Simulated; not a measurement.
**La3Ni2O7: a series of runs**

A sequence of runs on La3Ni2O7, in the order made. Open shells can settle in several states, so each run is read by itself.

Program: an electronic-structure code. Level of theory: DFT, PAW plane waves, r2scan+U. These are calculated values, not measurements.

2 further runs of the same task are left out: 2 for a known fault of the program. Runs told in other sessions of the task aren't counted.

### Step 1. Starting point

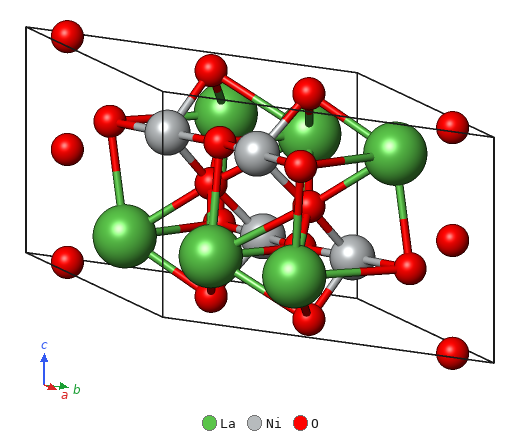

The starting structure, seen slightly off an axis (lanthanum green, nickel light grey, oxygen red). Atoms on the faces are drawn again on the opposite ones.

Coordinates:

```
La Ni O
1.0
    10.25924   -2.72428    0.00000
    10.25924    2.72428    0.00000
     0.00000    0.00000    5.39283
La Ni O
6 4 14
Cartesian
  10.2592 1.3807 4.0446
  10.2592 -1.3807 1.3482
  6.5425 1.4161 4.0446
  6.5425 -1.4161 1.3482
  13.9760 -1.4161 1.3482
  13.9760 1.4161 4.0446
  12.2225 -1.3360 4.0446
  12.2225 1.3360 1.3482
  8.2960 1.3360 1.3482
  8.2960 -1.3360 4.0446
  14.4409 -1.5316 4.0446
  14.4409 1.5316 1.3482
  6.0776 1.5316 1.3482
  6.0776 -1.5316 4.0446
  1.8132 0.0000 2.6964
  18.7053 0.0000 0.0000
  18.7053 0.0000 2.6964
  1.8132 0.0000 0.0000
  12.4018 0.0000 0.0000
  8.1167 0.0000 2.6964
  8.1167 0.0000 0.0000
  12.4018 0.0000 2.6964
  10.2592 -1.1235 4.0446
  10.2592 1.1235 1.3482
```

### Step 2. A run

input.yaml

```yaml
crystal:
  lattice:
    - [10.259245, -2.72428, 0.0]
    - [10.259245, 2.72428, 0.0]
    - [0.0, 0.0, 5.39283]
  atoms:
    - { symbol: La, position: [0.2466, 0.7534, 0.75] }
    - { symbol: La, position: [0.7534, 0.2466, 0.25] }
    - { symbol: La, position: [0.05896, 0.57876, 0.75] }
    - { symbol: La, position: [0.57876, 0.05896, 0.25] }
    - { symbol: La, position: [0.94104, 0.42124, 0.25] }
    - { symbol: La, position: [0.42124, 0.94104, 0.75] }
    - { symbol: Ni, position: [0.84088, 0.35048, 0.75], spin: 2.0 }
    - { symbol: Ni, position: [0.35048, 0.84088, 0.25], spin: 2.0 }
    - { symbol: Ni, position: [0.15912, 0.64952, 0.25], spin: 2.0 }
    - { symbol: Ni, position: [0.64952, 0.15912, 0.75], spin: 2.0 }
    - { symbol: O, position: [0.9849, 0.4227, 0.75] }
    - { symbol: O, position: [0.4227, 0.9849, 0.25] }
    - { symbol: O, position: [0.0151, 0.5773, 0.25] }
    - { symbol: O, position: [0.5773, 0.0151, 0.75] }
    - { symbol: O, position: [0.08837, 0.08837, 0.5] }
    - { symbol: O, position: [0.91163, 0.91163, 0.0] }
    - { symbol: O, position: [0.91163, 0.91163, 0.5] }
    - { symbol: O, position: [0.08837, 0.08837, 0.0] }
    - { symbol: O, position: [0.60442, 0.60442, 0.0] }
    - { symbol: O, position: [0.39558, 0.39558, 0.5] }
    - { symbol: O, position: [0.39558, 0.39558, 0.0] }
    - { symbol: O, position: [0.60442, 0.60442, 0.5] }
    - { symbol: O, position: [0.7062, 0.2938, 0.75] }
    - { symbol: O, position: [0.2938, 0.7062, 0.25] }
  symmetry: { tolerance: 0.0003 }
hamiltonian:
  xc: r2scan
  pseudopotentials: { kind: paw, paw: { folder: soft_1 } }
  hubbard: { sites: [{ species: Ni, l: d, u_eff: 2.5 }] }
basis:
  ecutwfc: 500
magnetization:
  spin_polarized: true
scf:
  occupations: { method: fermi_dirac, width: 0.05 }
kpoints:
  mp_grid: { grid: [4, 4, 4], shift: [0, 0, 0] }
output:
  forces: true
  stress: true
  eigenvalues: true
```

Command:

```console
$ dft run input.yaml --threads 6 --pin off --max-ram 14336MiB --backend cpu --events-out ev --progress --plain --runs-dir out
```

Log (excerpt; [...] marks lines left out):

```text
Warning: RAYON_NUM_THREADS=6 ignored (pool sized by the plan → 6); use --threads N
La: projections on atomic orbitals take those of the free atom [Kr 4d10] 4f0 5s2 5p6 5d1 6s2, of charge +0.00 (hamiltonian.pseudopotentials.projection_atoms); the dataset's partial waves leave at most 1.9e-5 of an orbital's norm unspanned inside its sphere
Ni: projections on atomic orbitals take those of the free atom [Ne] 3s2 3p6 3d8 4s2, of charge +0.00 (hamiltonian.pseudopotentials.projection_atoms); the dataset's partial waves leave at most 1.6e-6 of an orbital's norm unspanned inside its sphere
O: projections on atomic orbitals take those of the free atom [He] 2s2 2p4, of charge +0.00 (hamiltonian.pseudopotentials.projection_atoms); the dataset's partial waves leave at most 1.9e-8 of an orbital's norm unspanned inside its sphere
[...]
Pseudopotentials: kind: paw
Pseudopotential: La, paw, valence charge 11, recommended cutoff 500 eV (meta_gga), <dir>
Pseudopotential: Ni, paw, valence charge 18, recommended cutoff 500 eV (meta_gga), <dir>
Pseudopotential: O, paw, valence charge 6, recommended cutoff 500 eV (meta_gga), <dir>
Functional definition: r2SCAN
[...]
Crystal: 24 atoms, lattice volume = 301.449 Å³
Basis set: ecut = 500 eV, 7607 PW (Γ), exchange–correlation on 320×320×160 points (64 copies of the dense FFT grid, shifted against one another)
Bands: 139, of which v1, the nominal top of the filled ones, is band 111 counted from 1 (110 counted from 0)
[...]
SCF iter  26: F=-68957.688577 eV  HF=-68957.688577 eV  |F-HF|=2.96e-8  |Δ(HF+E_count)|=   3.23e-7  Δρ=3.06e-6 (↑2.52e-6 ↓3.06e-6)  dr2=8.75e-8  dr2_τ=4.22e-10  dr2_m=9.34e-10  M=6.000 μB ∫|m|=6.544 μB  ethr=4.50e-11  ⟨swp⟩=21.6  Hψ=47401  notcnv=0
[...]
this state was not tested for a lower state beside it, because the mixer in use, unlike msr1, does not test its closes by its own steps (another_mixer; see scf.mixing.algorithm and scf.lower_state_search)
SCF converged after 26 iterations
Magnetization: 6.0000 μB (114.0000 up, 108.0000 down)
Absolute magnetization: 6.5373 μB (∫|ρ↑−ρ↓|, with the PAW one-centre terms)
Spin contamination: 0.3423 ħ² per cell (⟨S²⟩ above its minimum at these occupations)
[...]
Free energy (F): -68957.688577 eV
[...]
E sigma→0 (E₀):  -68957.677997 eV
Entropy (-TS):   -0.021159 eV (-0.882 meV/atom)
Fermi energy:    12.757466 eV
[...]
--- Forces (eV/Å), atoms counted from 1 ---
  atom   1  La     0.00000000    -0.10344462     0.00000000
  atom   2  La     0.00000000     0.10344462     0.00000000
  atom   3  La     0.97522303    -0.17086273     0.00000000
  atom   4  La     0.97522303     0.17086273     0.00000000
  atom   5  La    -0.97522303     0.17086273     0.00000000
  atom   6  La    -0.97522303    -0.17086273     0.00000000
  atom   7  Ni     0.11932546    -0.40948641     0.00000000
  atom   8  Ni     0.11932546     0.40948641     0.00000000
[...]
--- Stress (GPa, compression-positive) ---
       -1.110569       0.000000       0.000000
        0.000000       1.576034       0.000000
        0.000000       0.000000       1.792531
  P = ⅓ Tr σ = 0.7527 GPa (7.527 kbar)
--- Band table (eV; the first three rows and the last of 42) ---
[...]
Occupation matrices written to <dir>
```

Wall time 45 s (6 threads of AMD EPYC 9R45 (Zen 5), shared host); peak memory 5.1 GiB.

### Step 3. A run

Changes to input.yaml since step 2:

```diff
@@ -14,4 +14,4 @@
     - { symbol: Ni, position: [0.35048, 0.84088, 0.25], spin: 2.0 }
-    - { symbol: Ni, position: [0.15912, 0.64952, 0.25], spin: 2.0 }
-    - { symbol: Ni, position: [0.64952, 0.15912, 0.75], spin: 2.0 }
+    - { symbol: Ni, position: [0.15912, 0.64952, 0.25], spin: -2.0 }
+    - { symbol: Ni, position: [0.64952, 0.15912, 0.75], spin: -2.0 }
     - { symbol: O, position: [0.9849, 0.4227, 0.75] }
@@ -47 +47,5 @@
   eigenvalues: true
+  write_density: true
+  write_potential: true
+  elf: true
+  volumetric_format: npy
```

Command:

```console
$ dft run input.yaml --threads 6 --pin off --max-ram 14336MiB --backend cpu --events-out ev --progress --plain --runs-dir out
```

Log (excerpt; [...] marks lines left out):

```text
Warning: RAYON_NUM_THREADS=6 ignored (pool sized by the plan → 6); use --threads N
La: projections on atomic orbitals take those of the free atom [Kr 4d10] 4f0 5s2 5p6 5d1 6s2, of charge +0.00 (hamiltonian.pseudopotentials.projection_atoms); the dataset's partial waves leave at most 1.9e-5 of an orbital's norm unspanned inside its sphere
Ni: projections on atomic orbitals take those of the free atom [Ne] 3s2 3p6 3d8 4s2, of charge +0.00 (hamiltonian.pseudopotentials.projection_atoms); the dataset's partial waves leave at most 1.6e-6 of an orbital's norm unspanned inside its sphere
O: projections on atomic orbitals take those of the free atom [He] 2s2 2p4, of charge +0.00 (hamiltonian.pseudopotentials.projection_atoms); the dataset's partial waves leave at most 1.9e-8 of an orbital's norm unspanned inside its sphere
[...]
[... 3 set-up lines as earlier in the session ...]
[...]
WARN: an SCF from ferromagnetic starting moments (0.00, 0.00, 0.00, 0.00, 0.00, 0.00, -2.00, -2.00, -2.00, -2.00, 0.00, 0.00, 0.00, 0.00, 0.00, 0.00, 0.00, 0.00, 0.00, 0.00, 0.00, 0.00, 0.00, 0.00 Bohr magnetons, atom by atom) was not made, by what the run has read of turns of its moments [...]
SCF converged after 33 iterations
Magnetization: 0.0001 μB (111.0000 up, 111.0000 down)
Absolute magnetization: 6.5362 μB (∫|ρ↑−ρ↓|, with the PAW one-centre terms)
Spin contamination: 3.0351 ħ² per cell (⟨S²⟩ above its minimum at these occupations)
[...]
Free energy (F): -68957.648690 eV
[...]
E sigma→0 (E₀):  -68957.620802 eV
Entropy (-TS):   -0.055776 eV (-2.324 meV/atom)
Fermi energy:    12.663208 eV
[...]
--- Forces (eV/Å), atoms counted from 1 ---
  atom   1  La     0.00015861    -0.17332995     0.00000000
  atom   2  La     0.00015861     0.17332995     0.00000000
  atom   3  La     0.87265194    -0.14702949     0.00000000
  atom   4  La     0.87265194     0.14702949     0.00000000
  atom   5  La    -0.87285073     0.14703014     0.00000000
  atom   6  La    -0.87285073    -0.14703014     0.00000000
  atom   7  Ni    -0.01625789    -0.33446810     0.00000000
  atom   8  Ni    -0.01625789     0.33446810     0.00000000
[...]
--- Stress (GPa, compression-positive) ---
        0.339769       0.000000       0.000000
        0.000000       0.423733       0.000000
        0.000000       0.000000       0.506997
  P = ⅓ Tr σ = 0.4235 GPa (4.235 kbar)
--- Band table (eV; the first three rows and the last of 42) ---
[...]
Occupation matrices written to <dir>
```

Caution: the run may have ended on a state that is not the lowest.

Wall time 93 s (6 threads of AMD EPYC 9R45 (Zen 5), shared host); peak memory 4.8 GiB.

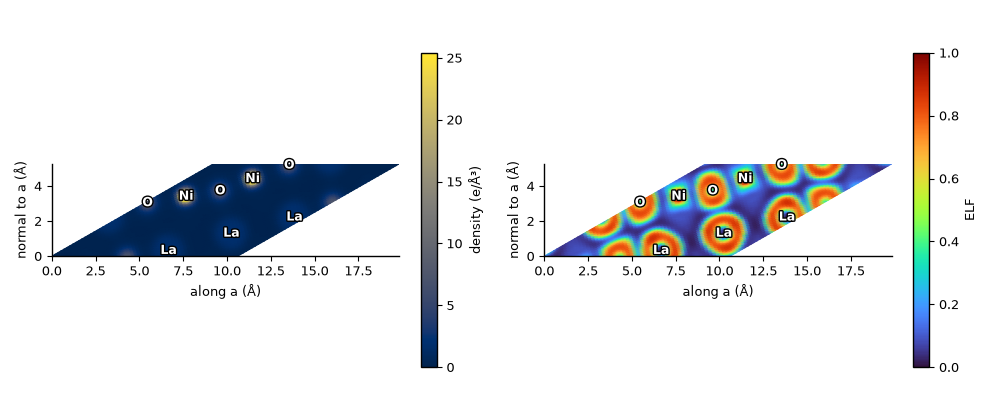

Density (left) and ELF (right) in a lattice plane of the grid's cell (edges 10.61 and 10.61 Å, at 0.250 of the third edge), which holds La and Ni and O. Only atoms in the plane are labelled; the density scale stops at 25.41 e/Å³. Both are smooth fields of the valence electrons: close to the nuclei they are not physical.

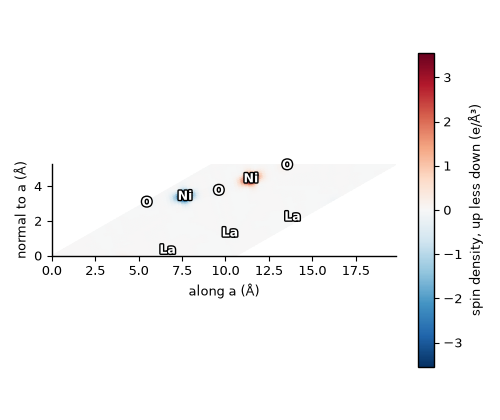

Spin density in a lattice plane of the grid's cell (edges 10.61 and 10.61 Å, at 0.250 of the third edge), which holds La and Ni and O.

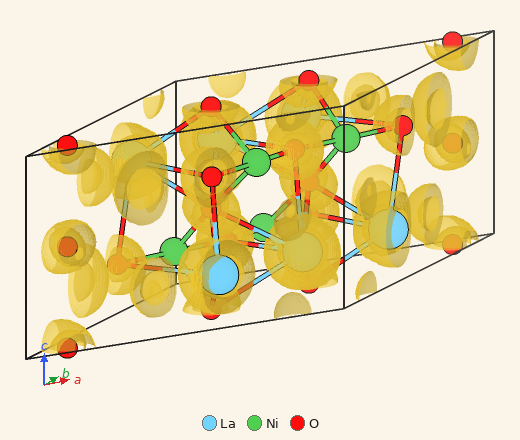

Surface of ELF = 0.78, drawn in one cell.

Outside the cores ELF peaks at 0.84 in the shell around O, 0.6 Å from O; 0.84 beside O, off the lines to its neighbours, 0.6 Å from O.

### Step 4. A run

Changes to input.yaml since step 3:

```diff
@@ -13,5 +13,5 @@
     - { symbol: Ni, position: [0.84088, 0.35048, 0.75], spin: 2.0 }
-    - { symbol: Ni, position: [0.35048, 0.84088, 0.25], spin: 2.0 }
+    - { symbol: Ni, position: [0.35048, 0.84088, 0.25], spin: -2.0 }
     - { symbol: Ni, position: [0.15912, 0.64952, 0.25], spin: -2.0 }
-    - { symbol: Ni, position: [0.64952, 0.15912, 0.75], spin: -2.0 }
+    - { symbol: Ni, position: [0.64952, 0.15912, 0.75], spin: 2.0 }
     - { symbol: O, position: [0.9849, 0.4227, 0.75] }
@@ -47,5 +47 @@
   eigenvalues: true
-  write_density: true
-  write_potential: true
-  elf: true
-  volumetric_format: npy
```

Command:

```console
$ dft run input.yaml --threads 6 --pin off --max-ram 14336MiB --backend cpu --events-out ev --progress --plain --runs-dir out
```

Log (excerpt; [...] marks lines left out):

```text
Warning: RAYON_NUM_THREADS=6 ignored (pool sized by the plan → 6); use --threads N
La: projections on atomic orbitals take those of the free atom [Kr 4d10] 4f0 5s2 5p6 5d1 6s2, of charge +0.00 (hamiltonian.pseudopotentials.projection_atoms); the dataset's partial waves leave at most 1.9e-5 of an orbital's norm unspanned inside its sphere
Ni: projections on atomic orbitals take those of the free atom [Ne] 3s2 3p6 3d8 4s2, of charge +0.00 (hamiltonian.pseudopotentials.projection_atoms); the dataset's partial waves leave at most 1.6e-6 of an orbital's norm unspanned inside its sphere
O: projections on atomic orbitals take those of the free atom [He] 2s2 2p4, of charge +0.00 (hamiltonian.pseudopotentials.projection_atoms); the dataset's partial waves leave at most 1.9e-8 of an orbital's norm unspanned inside its sphere
[...]
[... 3 set-up lines as earlier in the session ...]
[...]
WARN: an SCF from ferromagnetic starting moments (0.00, 0.00, 0.00, 0.00, 0.00, 0.00, 2.00, 2.00, 2.00, 2.00, 0.00, 0.00, 0.00, 0.00, 0.00, 0.00, 0.00, 0.00, 0.00, 0.00, 0.00, 0.00, 0.00, 0.00 Bohr magnetons, atom by atom) was not made, by what the run has read of turns of its moments [...]
SCF converged after 30 iterations
Magnetization: -0.0000 μB (111.0000 up, 111.0000 down)
Absolute magnetization: 6.4550 μB (∫|ρ↑−ρ↓|, with the PAW one-centre terms)
Spin contamination: 2.9834 ħ² per cell (⟨S²⟩ above its minimum at these occupations)
[...]
Free energy (F): -68956.793826 eV
[...]
E sigma→0 (E₀):  -68956.762512 eV
Entropy (-TS):   -0.062627 eV (-2.609 meV/atom)
Fermi energy:    12.510218 eV
[...]
--- Forces (eV/Å), atoms counted from 1 ---
  atom   1  La     0.00000000     0.07970842     0.00000000
  atom   2  La     0.00000000    -0.07969295     0.00000000
  atom   3  La     1.10339379    -0.16906574     0.00000000
  atom   4  La     1.10339182     0.16906442     0.00000000
  atom   5  La    -1.10339182     0.16906442     0.00000000
  atom   6  La    -1.10339379    -0.16906574     0.00000000
  atom   7  Ni    -0.06094872    -0.36442479     0.00000000
  atom   8  Ni    -0.06097146     0.36442497     0.00000000
[...]
--- Stress (GPa, compression-positive) ---
       -3.887482       0.000000       0.000000
        0.000000       3.292330       0.000000
        0.000000       0.000000       3.371189
  P = ⅓ Tr σ = 0.9253 GPa (9.253 kbar)
--- Band table (eV; the first three rows and the last of 42) ---
[...]
Occupation matrices written to <dir>
```

Caution: the run may have ended on a state that is not the lowest.

It took 84 s on 6 threads of AMD EPYC 9R45 (Zen 5), shared host; peak memory 4.7 GiB.

### Step 5. A run

Changes to input.yaml since step 4:

```diff
@@ -13,5 +13,5 @@
     - { symbol: Ni, position: [0.84088, 0.35048, 0.75], spin: 2.0 }
-    - { symbol: Ni, position: [0.35048, 0.84088, 0.25], spin: -2.0 }
-    - { symbol: Ni, position: [0.15912, 0.64952, 0.25], spin: -2.0 }
-    - { symbol: Ni, position: [0.64952, 0.15912, 0.75], spin: 2.0 }
+    - { symbol: Ni, position: [0.35048, 0.84088, 0.25], spin: 2.0 }
+    - { symbol: Ni, position: [0.15912, 0.64952, 0.25], spin: 2.0 }
+    - { symbol: Ni, position: [0.64952, 0.15912, 0.75], spin: -2.0 }
     - { symbol: O, position: [0.9849, 0.4227, 0.75] }
```

Command:

```console
$ dft run input.yaml --threads 6 --pin off --max-ram 14336MiB --backend cpu --events-out ev --progress --plain --runs-dir out
```

Log (excerpt; [...] marks lines left out):

```text
Warning: RAYON_NUM_THREADS=6 ignored (pool sized by the plan → 6); use --threads N
La: projections on atomic orbitals take those of the free atom [Kr 4d10] 4f0 5s2 5p6 5d1 6s2, of charge +0.00 (hamiltonian.pseudopotentials.projection_atoms); the dataset's partial waves leave at most 1.9e-5 of an orbital's norm unspanned inside its sphere
Ni: projections on atomic orbitals take those of the free atom [Ne] 3s2 3p6 3d8 4s2, of charge +0.00 (hamiltonian.pseudopotentials.projection_atoms); the dataset's partial waves leave at most 1.6e-6 of an orbital's norm unspanned inside its sphere
O: projections on atomic orbitals take those of the free atom [He] 2s2 2p4, of charge +0.00 (hamiltonian.pseudopotentials.projection_atoms); the dataset's partial waves leave at most 1.9e-8 of an orbital's norm unspanned inside its sphere
[...]
[... 1 set-up line as earlier in the session ...]
[...]
Spin contamination: 1.0580 ħ² per cell (⟨S²⟩ above its minimum at these occupations)
[...]
Free energy (F): -68957.286780 eV
[...]
E sigma→0 (E₀):  -68957.277180 eV
Entropy (-TS):   -0.019200 eV (-0.800 meV/atom)
Fermi energy:    12.709118 eV
[...]
--- Forces (eV/Å), atoms counted from 1 ---
  atom   1  La     0.09881387    -0.15159447     0.00000000
  atom   2  La     0.09846248     0.18316639     0.00000000
  atom   3  La     0.77447467    -0.16281979     0.00000000
  atom   4  La     0.82724998     0.12726792     0.00000000
  atom   5  La    -0.93947077     0.15846186     0.00000000
  atom   6  La    -0.92241466    -0.15196983     0.00000000
  atom   7  Ni     0.02475298    -0.30642669     0.00000000
  atom   8  Ni     0.02802802     0.40231707     0.00000000
[...]
--- Stress (GPa, compression-positive) ---
        0.277824       0.342020       0.000000
        0.342234      -0.003697       0.000000
        0.000000       0.000000       0.244644
  P = ⅓ Tr σ = 0.1729 GPa (1.729 kbar)
--- Band table (eV; the first three rows and the last of 60) ---
[...]
Occupation matrices written to <dir>
```

Wall time 8.9 min (6 threads of AMD EPYC 9R45 (Zen 5), shared host); peak memory 10 GiB.

### Step 6. Results

| step | level | volume (Å³/atom) | pressure (GPa) | largest spin moment (μB) | time |
| --- | --- | --- | --- | --- | --- |
| 2 | DFT, PAW plane waves, r2scan+U | 12.560 | 0.8 | 1.42 | 45 s |
| 3 | DFT, PAW plane waves, r2scan+U | 12.560 | 0.4 | 1.38 | 93 s |
| 4 | DFT, PAW plane waves, r2scan+U | 12.560 | 0.9 | 1.35 | 84 s |
| 5 | DFT, PAW plane waves, r2scan+U | 12.560 | 0.2 | 1.54 | 8.9 min |

Each row holds for the state that its run reached, which need not be the ground state, so the rows aren't joined into a trend here.
